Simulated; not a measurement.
# Charge state −2 of O_i (10-fold void) in LiMgVO4 (Cmcm), part 2 of 3

Aim: the structure, spin and electronic states of O_i (10-fold void) in LiMgVO4 (Cmcm) with charge −2. The model is a cell of 56 host atoms with 1 O put in.

Plane-wave PAW DFT, PBEsol; relaxation and single points of a defect supercell at fixed charge in a uniform background.

So far. Step 2 (Relaxation, PBEsol): After 100 cycles the residual stands at 0.13, against 0.11 at cycle 51 and a least value of 0.011. The cap of 100 cycles in the input ended the loop.

### Step 3. Relaxing the atoms

Level of this step: plane-wave PAW DFT, PBEsol; relaxation of all atoms of a defect supercell at fixed charge in a uniform background.

Each atom starts 0.05 Å or so off its site in a random direction: a symmetric start keeps its symmetry, and would miss off-centre moves and Jahn–Teller distortions. Forces are taken at one point at (¼, ¼, ¼). The cell holds 2 electrons more than the neutral one, with a uniform background that keeps it neutral on the whole.

The mend: a small smearing, so that levels that cross can share an electron.

File qm2.relax_smeared/input.yaml:

```yaml
crystal:
  lattice:
    - [0.0, 8.5717248, 6.22503206]
    - [5.61714234, 0.0, 6.22503206]
    - [5.61714234, 8.5717248, 0.0]
  atoms:
    - { symbol: Li, position: [0.4561773, 0.2938227, 0.2061773] }
    - { symbol: Li, position: [0.4561773, 0.2938227, 0.7061773] }
    - { symbol: Li, position: [0.9561773, 0.7938227, 0.2061773] }
    - { symbol: Li, position: [0.9561773, 0.7938227, 0.7061773] }
    - { symbol: Li, position: [0.0438227, 0.2061773, 0.2938227] }
    - { symbol: Li, position: [0.0438227, 0.2061773, 0.7938227] }
    - { symbol: Li, position: [0.5438227, 0.7061773, 0.2938227] }
    - { symbol: Li, position: [0.5438227, 0.7061773, 0.7938227] }
    - { symbol: Mg, position: [0.0, 0.5, 0.0] }
    - { symbol: Mg, position: [0.0, 0.5, 0.5] }
    - { symbol: Mg, position: [0.5, 0.0, 0.0] }
    - { symbol: Mg, position: [0.5, 0.0, 0.5] }
    - { symbol: Mg, position: [0.25, 0.75, 0.25] }
    - { symbol: Mg, position: [0.25, 0.75, 0.75] }
    - { symbol: Mg, position: [0.75, 0.25, 0.25] }
    - { symbol: Mg, position: [0.75, 0.25, 0.75] }
    - { symbol: V, position: [0.30234376, 0.44765624, 0.05234376] }
    - { symbol: V, position: [0.30234376, 0.44765624, 0.55234376] }
    - { symbol: V, position: [0.80234376, 0.94765624, 0.05234376] }
    - { symbol: V, position: [0.80234376, 0.94765624, 0.55234376] }
    - { symbol: V, position: [0.19765624, 0.05234376, 0.44765624] }
    - { symbol: V, position: [0.19765624, 0.05234376, 0.94765624] }
    - { symbol: V, position: [0.69765624, 0.55234376, 0.44765624] }
    - { symbol: V, position: [0.69765624, 0.55234376, 0.94765624] }
    - { symbol: O, position: [0.35567399, 0.61446977, 0.38553023] }
    - { symbol: O, position: [0.35567399, 0.61446977, 0.88553023] }
    - { symbol: O, position: [0.85567399, 0.11446977, 0.38553023] }
    - { symbol: O, position: [0.85567399, 0.11446977, 0.88553023] }
    - { symbol: O, position: [0.25754378, 0.99245622, 0.26235582] }
    - { symbol: O, position: [0.25754378, 0.99245622, 0.76235582] }
    - { symbol: O, position: [0.75754378, 0.49245622, 0.26235582] }
    - { symbol: O, position: [0.75754378, 0.49245622, 0.76235582] }
    - { symbol: O, position: [0.24245622, 0.50754378, 0.23764418] }
    - { symbol: O, position: [0.24245622, 0.50754378, 0.73764418] }
    - { symbol: O, position: [0.74245622, 0.00754378, 0.23764418] }
    - { symbol: O, position: [0.74245622, 0.00754378, 0.73764418] }
    - { symbol: O, position: [0.36446977, 0.10567399, 0.39432601] }
    - { symbol: O, position: [0.36446977, 0.10567399, 0.89432601] }
    - { symbol: O, position: [0.86446977, 0.60567399, 0.39432601] }
    - { symbol: O, position: [0.86446977, 0.60567399, 0.89432601] }
    - { symbol: O, position: [0.14432601, 0.88553023, 0.11446977] }
    - { symbol: O, position: [0.14432601, 0.88553023, 0.61446977] }
    - { symbol: O, position: [0.64432601, 0.38553023, 0.11446977] }
    - { symbol: O, position: [0.64432601, 0.38553023, 0.61446977] }
    - { symbol: O, position: [0.48764418, 0.26235582, 0.49245622] }
    - { symbol: O, position: [0.48764418, 0.26235582, 0.99245622] }
    - { symbol: O, position: [0.98764418, 0.76235582, 0.49245622] }
    - { symbol: O, position: [0.98764418, 0.76235582, 0.99245622] }
    - { symbol: O, position: [0.01235582, 0.23764418, 0.00754378] }
    - { symbol: O, position: [0.01235582, 0.23764418, 0.50754378] }
    - { symbol: O, position: [0.51235582, 0.73764418, 0.00754378] }
    - { symbol: O, position: [0.51235582, 0.73764418, 0.50754378] }
    - { symbol: O, position: [0.13553023, 0.39432601, 0.10567399] }
    - { symbol: O, position: [0.13553023, 0.39432601, 0.60567399] }
    - { symbol: O, position: [0.63553023, 0.89432601, 0.10567399] }
    - { symbol: O, position: [0.63553023, 0.89432601, 0.60567399] }
    - { symbol: O, position: [0.512065, 0.487935, 0.487935] }
  host:
    repeats: [1, 1, 1]
    atoms:
      - { symbol: Li, position: [0.4561773, 0.2938227, 0.2061773] }
      - { symbol: Li, position: [0.4561773, 0.2938227, 0.7061773] }
      # ... 54 more atoms of the perfect host
total_charge: -2
basis:
  ecutwfc: 420
  xc_grid: 2
hamiltonian:
  xc: pbesol
kpoints:
  mp_grid: { grid: [1, 1, 1], shift: [0.25, 0.25, 0.25] }
scf:
  occupations: { method: fermi_dirac, width: 0.01 }
  max_iter: 100
output:
  forces: true
  charged_corrections:
    epsilon: [3.63, 3.69, 3.6]
    static_epsilon: [12.15, 8.58, 7.38]
    defect_position: [0.512065, 0.487935, 0.487935]
relax:
  f_tol: 0.02
  max_steps: 80
  random_displacement: { amplitude: 0.05, seed: 6791 }
checkpoint:
  write: "../qm2.relax_smeared.run"
  compress: false
  write_wavefunctions: true
  write_every: 100000
```

The run is started by

```bash
> dft run input.yaml --threads 4 --pin off --max-ram 7536MiB --backend cpu --events-out ev --progress --plain --runs-dir out
```

Numbers of over 12 decimals in the logs are rounded to 6 here.

Log:

```text
[...]
Crystal: 57 atoms, lattice volume = 599.453 Å³
Basis set: ecut = 420 eV, 11639 PW (Γ), exchange–correlation on 144×120×144 points (8 copies of the dense FFT grid, shifted against one another)
Bands: 261, of which v1, the nominal top of the filled ones, is band 204 counted from 1 (203 counted from 0)
Symmetry: 1 space group operations
k-points: 1
[...]
SCF iter   1: F=—  HF=-58549.639163 eV  |F-HF|=—  |Δ(HF+E_count)|=         —  Δρ=3.69e-2  dr2=1.15e1  ethr=1.77e-3  ⟨swp⟩=6.0  Hψ=987  notcnv=0  defer=37
[...]
SCF iter  23: F=-58547.216748 eV  HF=-58547.216751 eV  |F-HF|=3.04e-6  |Δ(HF+E_count)|=   4.82e-7  Δρ=2.46e-5  dr2=3.53e-6  ethr=2.45e-9  ⟨swp⟩=2.0  Hψ=650  notcnv=0
SCF 1 converged in 23 iterations: F = -58547.216748 eV  dr2 = 3.53e-6
[...]
relax step   1: F+E_penalty+E_count = -58547.21674761 eV  Δ(F+E_penalty+E_count) = +0.000e0 eV  max|allowed force component| = 4.205e0 eV/Å  Δτ_max = 0.0000 Å  (23 SCF iters, dr2 threshold 1.00e-5 eV, accepted)
[... the SCF cycles and remarks between the steps are left out from here to the last step ...]
relax step   2: F+E_penalty+E_count = -58550.61255036 eV  Δ(F+E_penalty+E_count) = -3.396e0 eV  max|allowed force component| = 3.365e0 eV/Å  Δτ_max = 0.1746 Å  (14 SCF iters, dr2 threshold 1.00e-4 eV, accepted)
relax step   3: F+E_penalty+E_count = -58552.44389537 eV  Δ(F+E_penalty+E_count) = -1.831e0 eV  max|allowed force component| = 7.918e-1 eV/Å  Δτ_max = 0.1979 Å  (8 SCF iters, dr2 threshold 1.00e-4 eV, accepted)
relax step   4: F+E_penalty+E_count = -58552.64718962 eV  Δ(F+E_penalty+E_count) = -2.033e-1 eV  max|allowed force component| = 8.800e-1 eV/Å  Δτ_max = 0.2000 Å  (9 SCF iters, dr2 threshold 3.92e-5 eV, accepted)
relax step   5: F+E_penalty+E_count = -58552.77930643 eV  Δ(F+E_penalty+E_count) = -1.321e-1 eV  max|allowed force component| = 3.019e-1 eV/Å  Δτ_max = 0.0971 Å  (7 SCF iters, dr2 threshold 4.84e-5 eV, accepted)
relax step   6: F+E_penalty+E_count = -58552.95478638 eV  Δ(F+E_penalty+E_count) = -1.755e-1 eV  max|allowed force component| = 3.552e-1 eV/Å  Δτ_max = 0.2000 Å  (9 SCF iters, dr2 threshold 1.07e-5 eV, accepted)
relax step   7: F+E_penalty+E_count = -58552.93008626 eV  Δ(F+E_penalty+E_count) = +2.470e-2 eV  max|allowed force component| = 1.005e0 eV/Å  Δτ_max = 0.1650 Å  (9 SCF iters, dr2 threshold 1.48e-5 eV, rejected (line search))
relax step   8: F+E_penalty+E_count = -58553.02239536 eV  Δ(F+E_penalty+E_count) = -6.761e-2 eV  max|allowed force component| = 1.718e-1 eV/Å  Δτ_max = 0.0825 Å  (11 SCF iters, accepted)
relax step   9: F+E_penalty+E_count = -58553.05239941 eV  Δ(F+E_penalty+E_count) = -3.000e-2 eV  max|allowed force component| = 1.252e-1 eV/Å  Δτ_max = 0.0973 Å  (8 SCF iters, dr2 threshold 6.91e-6 eV, accepted)
relax step  10: F+E_penalty+E_count = -58553.06724503 eV  Δ(F+E_penalty+E_count) = -1.485e-2 eV  max|allowed force component| = 1.771e-1 eV/Å  Δτ_max = 0.1500 Å  (9 SCF iters, dr2 threshold 3.67e-6 eV, accepted)
relax step  11: F+E_penalty+E_count = -58553.07496801 eV  Δ(F+E_penalty+E_count) = -7.723e-3 eV  max|allowed force component| = 1.475e-1 eV/Å  Δτ_max = 0.1085 Å  (7 SCF iters, dr2 threshold 1.67e-5 eV, accepted)
relax step  12: F+E_penalty+E_count = -58553.07884991 eV  Δ(F+E_penalty+E_count) = -3.882e-3 eV  max|allowed force component| = 7.222e-2 eV/Å  Δτ_max = 0.0132 Å  (5 SCF iters, dr2 threshold 1.51e-5 eV, accepted)
relax step  13: F+E_penalty+E_count = -58553.09143793 eV  Δ(F+E_penalty+E_count) = -1.259e-2 eV  max|allowed force component| = 2.191e-1 eV/Å  Δτ_max = 0.2000 Å  (10 SCF iters, dr2 threshold 1.25e-6 eV, accepted)
relax step  14: F+E_penalty+E_count = -58553.12379416 eV  Δ(F+E_penalty+E_count) = -3.236e-2 eV  max|allowed force component| = 2.437e-1 eV/Å  Δτ_max = 0.1309 Å  (9 SCF iters, dr2 threshold 1.15e-5 eV, accepted)
relax step  15: F+E_penalty+E_count = -58553.11384789 eV  Δ(F+E_penalty+E_count) = +9.946e-3 eV  max|allowed force component| = 4.045e-1 eV/Å  Δτ_max = 0.1946 Å  (8 SCF iters, dr2 threshold 5.94e-5 eV, rejected (line search))
relax step  16: F+E_penalty+E_count = -58553.15699863 eV  Δ(F+E_penalty+E_count) = -3.320e-2 eV  max|allowed force component| = 1.296e-1 eV/Å  Δτ_max = 0.0947 Å  (11 SCF iters, accepted)
relax step  17: F+E_penalty+E_count = -58553.17582688 eV  Δ(F+E_penalty+E_count) = -1.883e-2 eV  max|allowed force component| = 2.228e-1 eV/Å  Δτ_max = 0.1000 Å  (9 SCF iters, dr2 threshold 4.75e-6 eV, accepted)
relax step  18: F+E_penalty+E_count = -58553.18051119 eV  Δ(F+E_penalty+E_count) = -4.684e-3 eV  max|allowed force component| = 8.350e-2 eV/Å  Δτ_max = 0.0301 Å  (7 SCF iters, dr2 threshold 1.40e-5 eV, accepted)
relax step  19: F+E_penalty+E_count = -58553.17846203 eV  Δ(F+E_penalty+E_count) = +2.049e-3 eV  max|allowed force component| = 1.982e-1 eV/Å  Δτ_max = 0.1058 Å  (9 SCF iters, dr2 threshold 9.80e-7 eV, rejected (line search))
relax step  20: F+E_penalty+E_count = -58553.18547924 eV  Δ(F+E_penalty+E_count) = -4.968e-3 eV  max|allowed force component| = 4.547e-2 eV/Å  Δτ_max = 0.0521 Å  (10 SCF iters, accepted)
relax step  21: F+E_penalty+E_count = -58553.18157847 eV  Δ(F+E_penalty+E_count) = +3.901e-3 eV  max|allowed force component| = 7.504e-2 eV/Å  Δτ_max = 0.1000 Å  (11 SCF iters, rejected (line search))
relax step  22: F+E_penalty+E_count = -58553.18653049 eV  Δ(F+E_penalty+E_count) = -1.051e-3 eV  max|allowed force component| = 4.047e-2 eV/Å  Δτ_max = 0.0488 Å  (10 SCF iters, accepted)
relax step  23: F+E_penalty+E_count = -58553.18641301 eV  Δ(F+E_penalty+E_count) = +1.175e-4 eV  max|allowed force component| = 3.386e-2 eV/Å  Δτ_max = 0.0100 Å  (7 SCF iters, dr2 threshold 4.86e-7 eV, rejected (line search))
SCF iter   1: F=—  HF=-58553.186218 eV  |F-HF|=—  |Δ(HF+E_count)|=         —  Δρ=4.36e-4  dr2=1.10e-3  ethr=1.99e-6  ⟨swp⟩=4.0  Hψ=560  notcnv=0  defer=47
[...]
SCF iter   8: F=-58553.186858 eV  HF=-58553.186858 eV  |F-HF|=4.62e-8  |Δ(HF+E_count)|=   1.07e-8  Δρ=3.20e-6  dr2=7.02e-8  ethr=2.45e-11  ⟨swp⟩=3.0  Hψ=671  notcnv=0
SCF 24 converged in 8 iterations: F = -58553.186858 eV  dr2 = 7.02e-8
relax step  24: F+E_penalty+E_count = -58553.18685791 eV  Δ(F+E_penalty+E_count) = -3.274e-4 eV  max|allowed force component| = 7.763e-3 eV/Å  Δτ_max = 0.0050 Å  (8 SCF iters, accepted)
NSCF: frozen V_eff on 1 k-points
the band table was solved once a step of the walk had ended and its energy, with any forces and stress, was formed, with the checks that follow a solve (976 applications of the Hamiltonian). They found nothing against the state; [...]
SCF converged after 8 iterations
Free energy (F): -58553.186858 eV
[...]
Internal energy: -58553.186858 eV  (E = F + TS)
E sigma→0 (E₀):  -58553.186858 eV
Fermi energy:    7.681224 eV
[...]
--- Forces (eV/Å), atoms counted from 1 ---
  atom   1  Li     0.00234184    -0.00121244     0.00121554
  atom   2  Li     0.00087885    -0.00198132     0.00056075
  [... 4 atoms left out ...]
  atom   7  Li    -0.00020687    -0.00434058    -0.00125578
  [... 10 atoms left out ...]
  atom  18  V      0.00681164    -0.00278106     0.00204517
  [... 4 atoms left out ...]
  atom  23  V      0.00120356     0.00435124    -0.00776212
  [... 1 atom left out ...]
  atom  25  O     -0.00142722    -0.00222532     0.00013921
  [... 5 atoms left out ...]
  atom  31  O      0.00075382     0.00078729     0.00316124
  [... 2 atoms left out ...]
  atom  34  O      0.00161325    -0.00095868    -0.00085595
  [... 10 atoms left out ...]
  atom  45  O     -0.00387071     0.00403198     0.00304380
  [... 6 atoms left out ...]
  atom  52  O     -0.00165466     0.00374885     0.00307813
  [... 4 atoms left out ...]
  atom  57  O     -0.00128793     0.00169326     0.00008127
  max |Σ_I F_I| component: 2.75e-5 eV/Å
--- Charged-cell corrections in eV (Makov–Payne, q = -2.000 e, ε = [12.150, 8.580, 7.380]) ---
  F (periodic)     = -58553.186858  (uncorrected; the corrections below are reported, never added to it)
  E_corr1          = +1.066977  (monopole, q²α_M/2ε̄L, of the cell on which ε is isotropic)
  F Makov-Payne    = -58552.119881  (F + E_corr1; no measured alignment; for a localised charge, not one spread in a band: unchecked)
  no potential alignment in this run, which stands beside a crystal: run the host's input off dft write-host-input, and read the two finished runs by dft place-levels (neither reads a slab, a wire or a sheet, whose cell leaves a vacuum)
--- Band table (eV) ---
[...]
--- Relaxed structure (24 steps of the walk, 19 accepted, 0 SCFs on fresh bases) ---
  F+E_penalty+E_count = -58553.18685791 eV   max|allowed force component| = 7.763e-3 eV/Å
  atoms:
    - { symbol: Li, position: [0.455460, 0.293068, 0.213516] }
    - { symbol: Li, position: [0.457625, 0.286174, 0.702872] }
    [... 4 atoms left out ...]
    - { symbol: Li, position: [0.483659, 0.736443, 0.337546] }
    [... 10 atoms left out ...]
    - { symbol: V, position: [0.316847, 0.453792, 0.541966] }
    [... 4 atoms left out ...]
    - { symbol: V, position: [0.683620, 0.535426, 0.449701] }
    [... 1 atom left out ...]
    - { symbol: O, position: [0.301735, 0.643532, 0.406913] }
    [... 5 atoms left out ...]
    - { symbol: O, position: [0.855938, 0.438432, 0.246134] }
    [... 2 atoms left out ...]
    - { symbol: O, position: [0.238698, 0.514338, 0.737561] }
    [... 10 atoms left out ...]
    - { symbol: O, position: [0.468212, 0.236900, 0.509421] }
    [... 6 atoms left out ...]
    - { symbol: O, position: [0.507307, 0.746401, 0.520589] }
    [... 4 atoms left out ...]
    - { symbol: O, position: [0.553251, 0.497108, 0.408487] }
```

It took 2.9 min on 4 threads of Arm Neoverse V2, shared host; peak memory 1.3 GiB; 11 min of CPU time.

Step by step (22 of 24):

```
step  energy less that of the first step (eV)  largest force component (eV/Å)
   1                                   0.0000                          4.2051
   2                                  -3.3958                          3.3649
   3                                  -5.2271                          0.7918
   4                                  -5.4304                          0.8800
   5                                  -5.5626                          0.3019
   6                                  -5.7380                          0.3552
   8                                  -5.8056                          0.1718
   9                                  -5.8357                          0.1252
  10                                  -5.8505                          0.1771
  11                                  -5.8582                          0.1475
  12                                  -5.8621                          0.0722
  13                                  -5.8747                          0.2191
  14                                  -5.9070                          0.2437
  15                                  -5.8971                          0.4045
  16                                  -5.9403                          0.1296
  17                                  -5.9591                          0.2228
  19                                  -5.9617                          0.1982
  20                                  -5.9687                          0.0455
  21                                  -5.9648                          0.0750
  22                                  -5.9698                          0.0405
  23                                  -5.9697                          0.0339
  24                                  -5.9701                          0.0078
```

Relaxation steps 7, 15, 19, 21, 23 were tried and not accepted.

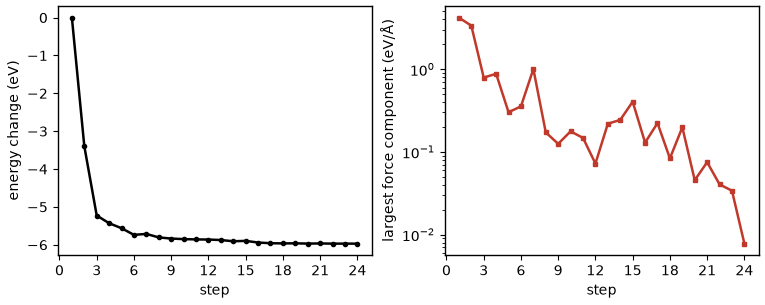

Energy and largest force along the relaxation.

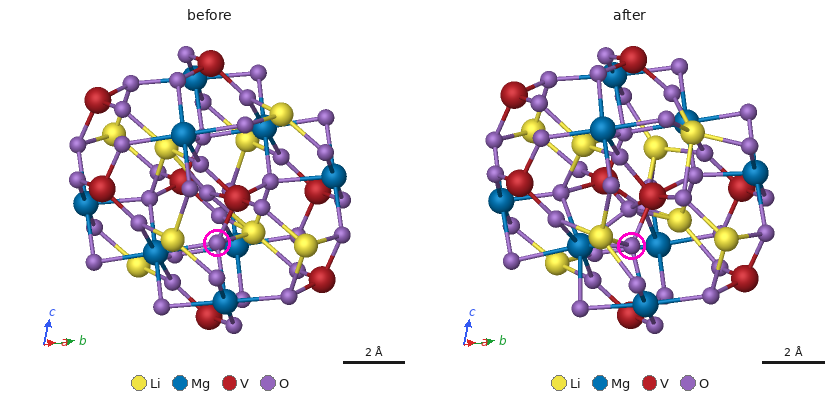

Before and after: the atoms that start within 5 Å of the centre. O31, which moves most, is ringed if it is among them.

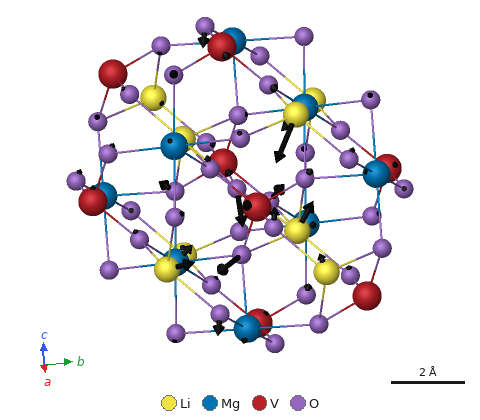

Displacements in the relaxation from the typed sites near the centre, exaggerated, the mean shift taken out; the longest in the cell stands for 0.85 Å.

The atoms that moved most (Å, from the sites as typed, ahead of the random displacement, the mean shift of all atoms taken out):

```csv
atom,dx,dy,dz,length
O31,-0.398,0.702,0.278,0.854
Li8,-0.763,-0.278,0.112,0.820
Li4,-0.602,0.181,0.022,0.629
O57,-0.398,-0.330,0.315,0.606
Li7,0.412,-0.143,-0.185,0.473
O25,0.280,-0.281,-0.153,0.425
Li5,0.264,-0.257,0.089,0.379
O53,-0.216,0.050,0.205,0.302
```

The largest force component ends at 0.0078 eV/Å, within the tolerance of 0.02 eV/Å. The energy fell by 5.97 eV, counted from the randomly displaced start.

Neighbours of O57 at the end:

```
atom  distance (Å)
 Li7         1.861
 V23         1.862
 V18         2.017
Mg15         2.072
 O31         2.301
 O45         2.332
 O25         2.408
 O52         2.459
```

[end of part 2 of 3]

[Logs are printed without paths, hosts, clocks, repeated set-up lines and the standing remarks that a program may print on its own settings, such as how far it seeks lower states.]

[Hosts, paths, dates, database ids (printed as entryN), source tags and the programs' standing remarks are cut or masked in the printed files.]

[A defect's name tells the site on which it was built; relaxed atoms can leave that site.]

[For some hosts the program warned that the k-mesh of the response run may be too coarse for force constants and the static dielectric constant; such warnings are not shown here.]
